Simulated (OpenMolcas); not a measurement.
**Pt⁶⁺ among point charges: CASSCF and CASPT2 levels and susceptibility**

Aim: the splitting of the states of Pt⁶⁺ in the field of 4 point charges, its lowest levels with spin-orbit coupling and its magnetic susceptibility.

Method: state-averaged CASSCF and CASPT2, spin-orbit coupling by RASSI with atomic mean-field integrals. Code: OpenMolcas 26.06.

## Step 1: The system

- Species: Pt⁶⁺ (platinum, Z = 78, 72 electrons)
- Basis: ANO-RCC-VTZP [8s7p5d3f1g], 84 functions
- Scalar Hamiltonian: DKH2, point nucleus
- Inactive shells: 1s 2s 2p 3s 3p 3d 4s 4p 4d 4f 5s 5p
- Active space: 4 electrons in 5 orbitals (5d)
- Some configurations of this space: 5d4
- Orbitals: optimised for each spin and parity, averaged over all roots

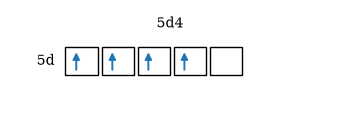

Outer shells as boxes.

The ion sits among 4 point charges of -1.6 e arranged as a tetrahedron (Td), 1.91 Å from the ion.

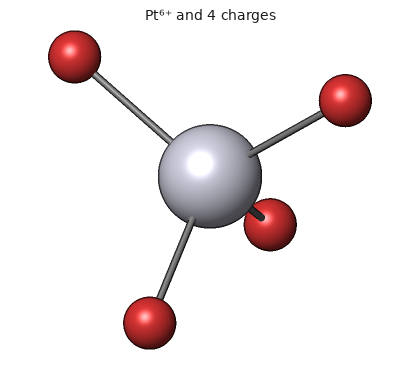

The ion and the point charges (red).

Each step is its own input file, run in one work folder so that later steps find the files of earlier ones. Labels, J, g values, rates, χT and fits are worked out afterwards by a script from the matrices that RASSI stores.

## Step 2: One- and two-electron integrals

Input file a.inp:

```
&GATEWAY
Coord
1

Pt 0.0 0.0 0.0
Basis=ANO-RCC-VTZP
Group=NoSym
NoMove
AngMom=0.0 0.0 0.0
AMFI
XField
4 Angstrom 0
1.102739 1.102739 1.102739 -1.600000
1.102739 -1.102739 -1.102739 -1.600000
-1.102739 1.102739 -1.102739 -1.600000
-1.102739 -1.102739 1.102739 -1.600000
&SEWARD
```

The log of the run:

```text
Basis set label: PT.ANO-RCC...8S7P5D3F1G.

      Electronic valence basis set:
      ------------------
      Associated Effective Charge  78.000000 au
      Associated Actual Charge     78.000000 au
      Nuclear Model: Point charge

      Shell  nPrim  nBasis  Cartesian Spherical Contaminant
         s      24       8        X
         p      21       7        X
         d      15       5                 X
         f      11       3                 X
         g       4       1                 X
                  Relativistic Douglas-Kroll-Hess integrals:
                    - DKH order of Hamiltonian: 2
                    - DKH order of Properties : 0
                  Atomic mean-field integrals
```

## Step 3: CASSCF: quintets, 5 roots

Input file a.inp:

```
&RASSCF
FileOrb=start.orb
Symmetry=1
Spin=5
nActEl=4 0 0
Inactive=34
Ras2=5
CIRoot=5 5 1
SDav=5
CIMx=300
Iter=120 100
PrWF=0.3
OrbListing=Nothing
MaxOrb=0
>>> COPY $Project.JobIph JOB001
```

start.orb holds the contracted functions of the basis, ordered by shell, or the orbitals of the step before.

The log of the run (excerpt; [...] marks lines left out):

```text
[...]
      Number of active orbitals                  5
[...]
      Spin quantum number                      2.0
[...]
      Active orbitals                            5
[...]
      Number of CSFs                             5
      Number of root(s) required                 5
[...]
      Convergence after  8 iterations
[...]
      Natural orbitals and occupation numbers for root  1
      sym 1:  -0.000000   1.000000   1.000000   1.000000   1.000000
      Natural orbitals and occupation numbers for root  2
      sym 1:   0.000000   1.000000   1.000000   1.000000   1.000000
      Natural orbitals and occupation numbers for root  3
      sym 1:   1.000000   0.000000   1.000000   1.000000   1.000000
::    RASSCF root number  1 Total energy: -18398.16418695
::    RASSCF root number  2 Total energy: -18398.16418695
::    RASSCF root number  3 Total energy: -18398.16418695
::    RASSCF root number  4 Total energy: -18398.15271318
::    RASSCF root number  5 Total energy: -18398.15271318
```

## Step 4: CASSCF: triplets, 45 roots

Input file a.inp:

```
&RASSCF
FileOrb=start.orb
Symmetry=1
Spin=3
nActEl=4 0 0
Inactive=34
Ras2=5
CIRoot=45 45 1
SDav=45
CIMx=300
Iter=120 100
PrWF=0.3
OrbListing=Nothing
MaxOrb=0
>>> COPY $Project.JobIph JOB002
```

The log of the run (excerpt; [...] marks lines left out):

```text
[...]
      Number of active orbitals                  5
[...]
      Spin quantum number                      1.0
[...]
      Active orbitals                            5
[...]
      Number of CSFs                            45
      Number of root(s) required                45
[...]
      Convergence after  7 iterations
[...]
      Natural orbitals and occupation numbers for root  1
      sym 1:   0.372811   0.720580   1.541726   0.241684   1.123198
      Natural orbitals and occupation numbers for root  2
      sym 1:   0.238412   0.467631   1.428365   0.625171   1.240420
      Natural orbitals and occupation numbers for root  3
      sym 1:   0.243125   1.082178   0.751249   0.342335   1.581112
::    RASSCF root number  1 Total energy: -18398.07436812
::    RASSCF root number  2 Total energy: -18398.07436812
::    RASSCF root number  3 Total energy: -18398.07436812
[...]
::    RASSCF root number 27 Total energy: -18398.03551251
::    RASSCF root number 28 Total energy: -18398.03388887
::    RASSCF root number 29 Total energy: -18398.03388887
::    RASSCF root number 30 Total energy: -18398.03388887
```

## Step 5: Reference wave functions, singlets, 50 roots

Input file a.inp:

```
&RASSCF
FileOrb=start.orb
Symmetry=1
Spin=1
nActEl=4 0 0
Inactive=34
Ras2=5
CIRoot=50 50 1
SDav=50
CIMx=300
Iter=120 100
PrWF=0.3
OrbListing=Nothing
MaxOrb=0
>>> COPY $Project.JobIph JOB003
```

The log of the run (excerpt; [...] marks lines left out):

```text
[...]
      Number of active orbitals                  5
[...]
      Spin quantum number                      0.0
[...]
      Active orbitals                            5
[...]
      Number of CSFs                            50
      Number of root(s) required                50
[...]
      Convergence after  7 iterations
[...]
      Natural orbitals and occupation numbers for root  1
      sym 1:   0.131288   0.131288   1.803067   0.131288   1.803067
      Natural orbitals and occupation numbers for root  2
      sym 1:   1.734797   0.180492   0.092867   0.912661   1.079182
      Natural orbitals and occupation numbers for root  3
      sym 1:   0.093141   0.176489   1.075762   0.916394   1.738214
::    RASSCF root number  1 Total energy: -18398.03634619
::    RASSCF root number  2 Total energy: -18398.02940078
::    RASSCF root number  3 Total energy: -18398.02940078
[...]
::    RASSCF root number 27 Total energy: -18397.96744724
::    RASSCF root number 28 Total energy: -18397.96744724
::    RASSCF root number 29 Total energy: -18397.95147298
::    RASSCF root number 30 Total energy: -18397.94915057
```

## Step 6: RASSI: spin-orbit coupling between the states

Input file a.inp:

```
&RASSI
NrOfJobIphs=3 5 45 50
1 2 3 4 5
1 2 3 4 5 6 7 8 9 10 11 12 13 14 15 16 17 18 19 20 21 22 23 24 25 26 27
28 29 30 31 32 33 34 35 36 37 38 39 40 41 42 43 44 45
1 2 3 4 5 6 7 8 9 10 11 12 13 14 15 16 17 18 19 20 21 22 23 24 25 26 27
28 29 30 31 32 33 34 35 36 37 38 39 40 41 42 43 44 45 46 47 48 49 50
IphNames
JOB001
JOB002
JOB003
EJob
SpinOrbit
DIPRint=1.0
SOCoupling=1000.0
Subsets=2
Property=9
'ANGMOM' 1 'ANGMOM' 2 'ANGMOM' 3 'MLTPL  1' 1 'MLTPL  1' 2 'MLTPL  1' 3
'AMFI' 1 'AMFI' 2 'AMFI' 3
SOProperty=3
'ANGMOM' 1 'ANGMOM' 2 'ANGMOM' 3
```

The log of the run (excerpt; [...] marks lines left out):

```text
SPIN-FREE ENERGIES:
  (Shifted by EMIN (a.u.) =     -18398.1641869475)
 SF State       Relative EMIN(au)   Rel lowest level(eV)    D:o, cm**(-1)      L_eff
     1             0.0000000000        0.0000000000              0.0000         2.0
     2             0.0000000000        0.0000000000              0.0000         2.0
     3             0.0000000000        0.0000000000              0.0000         2.0
     4             0.0114737698        0.3122171826           2518.2014         2.0
     5             0.0114737698        0.3122171826           2518.2014         2.0
     6             0.0898188277        2.4440948119          19712.9541         4.6
     7             0.0898188277        2.4440948119          19712.9541         4.6
     8             0.0898188277        2.4440948119          19712.9541         4.6
     9             0.0942866941        2.5656716512          20693.5374         4.9
    10             0.0942866941        2.5656716512          20693.5374         4.9
[...]
Eigenvalues of complex Hamiltonian:
   -----------------------------------
  (Shifted by EMIN (a.u.) =     -18398.1641869475)
 SO State       Relative EMIN(au)   Rel lowest level(eV)    D:o, cm**(-1)     J-value
     1            -0.0920882752        0.0000000000              0.0000         0.1
     2            -0.0605075596        0.8593550510           6931.1659         0.7
     3            -0.0605075596        0.8593550510           6931.1659         1.0
     4            -0.0605075596        0.8593550510           6931.1659         0.7
     5            -0.0358071030        1.5314887139          12352.2895         1.8
     6            -0.0358071030        1.5314887139          12352.2895         1.3
     7            -0.0358071030        1.5314887139          12352.2895         1.7
     8            -0.0321544068        1.6308836416          13153.9637         1.2
     9            -0.0321544068        1.6308836416          13153.9637         2.0
    10            -0.0168943455        2.0461310631          16503.1600         2.2
    11            -0.0168943455        2.0461310630          16503.1600         2.1
[...]
```

These steps: 24 s of run time, 1 thread, shared host.

States without spin-orbit coupling:

| state | degeneracy | E (cm-1) | free-ion L (%) |
| --- | --- | --- | --- |
| 5T2 | 3 | 0 | D (100) |
| 5E | 2 | 2518 | D (100) |
| 3T1 | 3 | 19713 | H (81) |
| 3T2 | 3 | 20694 | H (91) |
| 3T1 | 3 | 21760 | H (72) |
| 3E | 2 | 22612 | H (96) |
| 3T1 | 3 | 24093 | P (68) |
| 3T2 | 3 | 24536 | G (50) |
| 3T1 | 3 | 25645 | F (50) |
| 3A2 | 1 | 25864 | F (100) |
| 3T2 | 3 | 26151 | F (49) |
| 3E | 2 | 27050 | G (95) |
| 1A1 | 1 | 28058 | I (61) |
| 3A1 | 1 | 28241 | G (100) |
| 3T1 | 3 | 28597 | G (67) |
| 1T1 | 3 | 29582 | I (77) |
| 1T2 | 3 | 31029 | I (98) |
| 1E | 2 | 32610 | I (51) |
| 1A2 | 1 | 33100 | I (100) |
| 3T2 | 3 | 33265 | D (98) |
| 1A1 | 1 | 33281 | G (54) |
| 1T2 | 3 | 33282 | I (90) |
| 1T1 | 3 | 34010 | G (77) |
| 3E | 2 | 34625 | D (99) |

With spin-orbit coupling:

```tsv
E (cm-1)	Degeneracy	Label	2S+1
0.0	1	A1	5
6931	3	T1	5
12352	3	T2	5
13154	2	E	5
16503	3	T1	5
17265	3	T2	5
18329	1	A2	5
19718	3	T2	5
19737	2	E	5
19765	1	A1	5
19834	3	T1	5
26931	1	A1	3
29433	3	T1	3
29465	2	E	3
30147	3	T2	3
30477	1	A1	3
33588	1	A2	3
34679	3	T2	3
35315	3	T1	3
36075	3	T2	3
36253	3	T1	3
36335	2	E	3
37601	3	T2	3
37610	3	T1	3
```

The table of states holds 24 of 43 computed; the rest, higher up, is left out.

Powder χT (cm³ K/mol): 0.00 at 2 K, 0.00 at 5 K, 0.00 at 10 K, 0.00 at 20 K, 0.01 at 50 K, 0.01 at 100 K, 0.02 at 150 K, 0.02 at 200 K, 0.03 at 250 K, 0.03 at 300 K.

A ligand-field fit to the states below 45000 cm-1 gives 10Dq = -2523 cm-1, B = 998 cm-1 and C = 4189 cm-1 (C/B = 4.20), with a deviation of 26 cm-1.

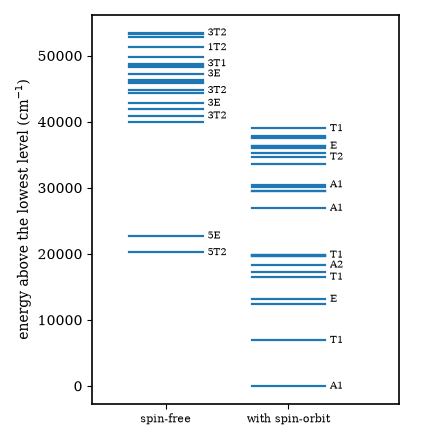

The states in the field without (left) and with (right) spin-orbit coupling.

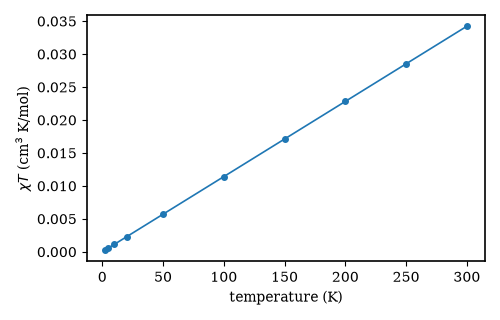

χT against temperature.

Orbitals of the lowest block (energies include the constant potential of the surroundings):

| shell | space | energy (hartree) | mean occupation | ⟨r²⟩ (bohr²) |
| --- | --- | --- | --- | --- |
| 1s | inactive | -2891.6925 | 2.000 | 0.000375 |
| 2s | inactive | -515.1017 | 2.000 | 0.00612 |
| 2p | inactive | -448.8676 | 6.000 | 0.00512 |
| 3s | inactive | -124.5812 | 2.000 | 0.0398 |
| 3p | inactive | -104.8328 | 6.000 | 0.0407 |
| 3d | inactive | -82.3267 | 10.000 | 0.0340 |
| 4s | inactive | -29.2108 | 2.000 | 0.195 |
| 4p | inactive | -22.5811 | 6.000 | 0.220 |
| 4d | inactive | -14.1478 | 10.000 | 0.253 |
| 4f | inactive | -4.7875 | 14.000 | 0.313 |
| 5s | inactive | -5.7407 | 2.000 | 1.01 |
| 5p | inactive | -3.8092 | 6.000 | 1.28 |
| 5d | RAS2 |  | 4.000 | 2.06 |

[end of part 1 of 2]

Of two timed runs behind this, the shorter took 24 s of wall time and the longer 47 s, on one thread (processor not recorded).
